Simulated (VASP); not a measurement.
## CoPdO2: pressure against volume, fitted and tested on a withheld row

System: CoPdO2, 1 Co, 1 Pd and 2 O in the cell, space group R-3m. From the study “CoPdO2: structure and properties in VASP”.

Method: PBEsol, DFT+U (Co d 3 eV), zero-moment start; plane waves and PAW (Co, Pd, O) (VASP 6.6.1). Settings shared by all rows: PAW datasets (Co, Pd, O), PAW release PBE 64, 11×11×11 k-mesh, ENCUT 520 eV, ISMEAR 0, SIGMA 0.05 eV. With an odd electron count and no spin the cell is a metal by construction. No search among competing phases was made, and a listed structure need not be the one stable at ambient conditions. All values are for a static lattice at zero temperature.

Each row is one run; the cell is scaled evenly and the fractional positions agree within 0.0002.

The table, with one value held back:

| volume (Å³/atom) | pressure (GPa) |
| --- | --- |
| 9.4073 | 17.35 |
| 9.6075 | 10.81 |
| 9.8076 | 5.00 |
| 10.008 | -0.07 |
| 10.208 | -4.65 |
| 10.408 | ? |
| 10.608 | -12.36 |

Q: What pressure should the row at volume = 10.408 Å³/atom hold? Fit a suitable law to the other rows.

**Law.** The bulk modulus is B = −dP/d ln V, and it changes with volume, so the pressure is fitted as a parabola in u = ln(V/10.008). In symbols, P = c0 + c1 u + c2 u², with pressure in GPa.

**Fit.** Least squares on 6 rows gives c0 = -0.11208, c1 = -244.453 and c2 = 594.715.

| volume (Å³/atom) | u | computed | fit | computed − fit |
| --- | --- | --- | --- | --- |
| 9.4073 | -0.061899 | 17.35 | 17.298 | 0.052 |
| 9.6075 | -0.040841 | 10.81 | 10.864 | -0.054 |
| 9.8076 | -0.020227 | 5.00 | 5.076 | -0.076 |
| 10.008 | 0 | -0.07 | -0.112 | 0.042 |
| 10.208 | 0.019787 | -4.65 | -4.716 | 0.066 |
| 10.608 | 0.058224 | -12.36 | -12.329 | -0.031 |

At V = 10.008, where u = 0, the slope gives B = −dP/d ln V = 244 GPa. The fit crosses zero pressure at u = -4.6e-4, V = 10 Å³/atom.

Shape and fractional positions are held, so this modulus can lie above that of a cell free to relax.

**Prediction.** At volume = 10.408 Å³/atom, u = 0.03919, so the law predicts -8.779 GPa. The computed value is -8.72 GPa, 0.059 above the prediction (0.7 % of it). The row lies between fitted rows, so this is an interpolation. The miss is about equal to the rms residual of the fit, 0.055.

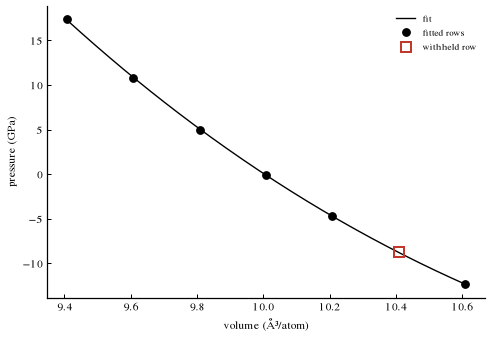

The rows, the fitted law and the withheld row.

Wall times in the study that this comes from, which may hold more runs than are used here (VASP, SCF, PBEsol+U, spin-polarised, CoPdO2, 4 atoms, k-mesh 11×11×11, cutoff 520 eV): 7 runs, 30 to 43 s each, on 8 MPI ranks of AMD EPYC 9R45 (Zen 5), shared host.

[Hosts, paths, dates, database ids (printed as entryN), source tags and the programs' standing remarks are cut or masked in the printed files.]

[A measured line is paired with the nearest computed mode of its activity, which favours agreement.]

[In band tables of VASP the shares of atoms and orbitals are scaled to a sum of 1 inside the atoms' spheres.]
